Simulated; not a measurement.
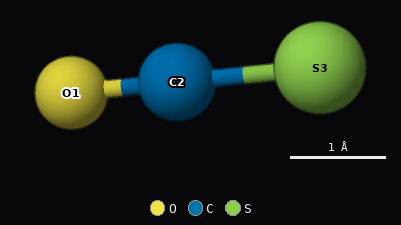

The structure (ball-and-stick view, seen at an oblique angle; atoms are numbered from 1 in the order of the input).

# Single-point calculation of COS

- system: COS
- method: RKS wB97M-V/def2-TZVPPD

The geometry comes from this level: PBE0-D4/def2-TZVP.

### Input
```yaml
crystal:
  periodic: [false, false, false]
  atoms:
    - {symbol: O, position_ang: [0.608506, 0.129465, 0.591458]}
    - {symbol: C, position_ang: [-0.131569, 0.019083, 1.467783]}
    - {symbol: S, position_ang: [-1.131890, -0.130114, 2.652274]}
basis:
  gaussian: {orbitals: "def2-TZVPPD.json"}
hamiltonian: {xc: {name: wB97M-V}}
```

Launch command:
```bash
dft run in.yaml --threads 4 --pin off --events-out ev --progress --plain --max-ram 9574MiB
```

### Output
```
Functional definition: wB97M-V
  name "wB97M-V"
  cite "Mardirossian & Head-Gordon, J. Chem. Phys. 144, 214110 (2016) doi:10.1063/1.4952647"
  cite "Becke, J. Chem. Phys. 107, 8554 (1997) doi:10.1063/1.475007"
  cite "Vydrov & Van Voorhis, J. Chem. Phys. 133, 244103 (2010) doi:10.1063/1.3521275"
  # Of w^i u^j: cxij and so on, Table III.
  parameter omega = 0.3/bohr
  parameter cx = 0.15
  parameter cx01 = 1.007
  parameter cx10 = 0.259
  parameter css00 = 0.443
  parameter css04 = -1.437
  parameter css10 = -4.535
  parameter css20 = -3.390
  parameter css43 = 4.278
  parameter cos00 = 1.000
  parameter cos10 = 1.358
  parameter cos20 = 2.924
  parameter cos21 = -8.812
  parameter cos60 = -1.390
  parameter cos61 = 9.142
  parameter b = 6.0
  parameter c = 0.01
  gx(w, u) = 1 - cx + cx01*u + cx10*w
  gss(w, u) = css00 + css04*u^4 + css10*w + css20*w^2 + css43*w^4*u^3
  gos(w, u) = cos00 + cos10*w + (cos20 + cos21*u)*w^2 + (cos60 + cos61*u)*w^6
  exchange = spin_sum(e_x_unif_sr(omega)*gx(b97_w, b97_u_x)) + cx*exact_x_sr(omega) + exact_x_lr(omega)
  correlation = spin_sum(e_c_pw_mod_same_spin*gss(b97_w, b97_u_same))
      + integral(e_c_pw_mod_opposite_spin*gos(b97_w_opposite, b97_u_opposite)) + vv10(b, c)
676 factors; their error is unknown
158 factors; integrals over basis functions are off by at most 1.3e-4 eV
mean field evaluation 1: about -13917.7513 eV, gradient 3.7e1 eV
mean field evaluation 2: about -13914.6628 eV, gradient 5.8e1 eV
mean field evaluation 4: about -13920.0541 eV, gradient 9.9e-1 eV
mean field evaluation 8: about -13920.0581 eV, gradient 2.0e-2 eV
mean field evaluation 16: about -13920.0788 eV, gradient 6.4e-5 eV
mean field -13920.07879062 eV, -511.5534601871 hartree, gradient 6.4e-5 eV, S^2 0.000000; 0 other end points of the search recorded, 0 dependent functions left out
reference -13920.07885419 eV, -511.5534625232 hartree; 15, 15 occupied and 113, 113 virtual orbitals, 676 factors
Total energy: -13920.07885419 eV, -511.5534625232 hartree
```

### Key numbers

- outcome: converged
- total energy: −13920.0789 eV
- SCF solution under orbital rotations: stable
- hardware: 4 threads of AMD EPYC, 149 GiB of memory available, shared host
- wall time: 0.85 s (CPU time 2.8 s)
- peak memory: 0.46 GiB
